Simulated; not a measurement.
# Atoms in SnS

SnS (space group P1̄, No. 2), with a = 4.057 Å, b = 4.057 Å, c = 10.935 Å, α = 98.1°, β = 90.8° and γ = 90.0°. The picture shows the structure after relaxing cell and atoms with PBEsol.

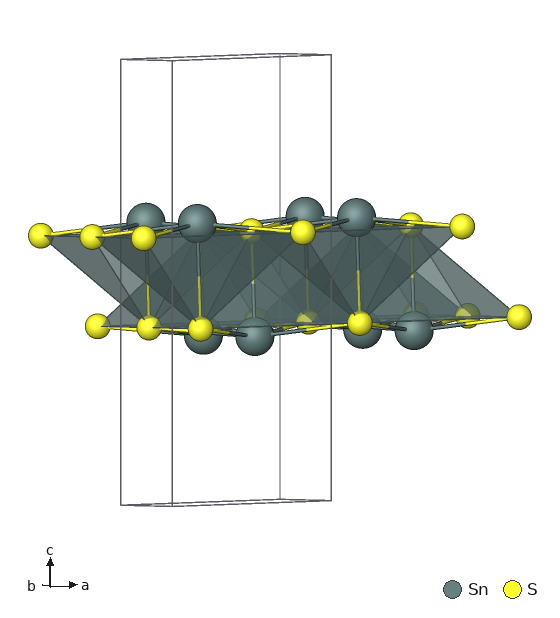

The Sn atoms sit inside the shaded polyhedra. The frame is the conventional cell. Atoms beyond the cell are drawn where they complete the neighbours of those inside.

Each Sn has five S neighbours, one at 2.55 Å and four at 2.88 Å, at the corners of a distorted square pyramid. The SnS₅ square pyramids share edges and corners with one another. Each S is bound to five Sn. The bonds drawn link the atoms into layers; none run from one layer to the next.

With 2 formula units in a cell of 178.1 Å³ the density is 2.81 g/cm³. The run says nothing on whether this crystal structure is the stable one.

The run (cell relaxation, PBEsol, SnS, 4 atoms, k-mesh 8×8×4, cutoff 420 eV) took 24 s on 4 threads of Arm Neoverse V1, shared host.
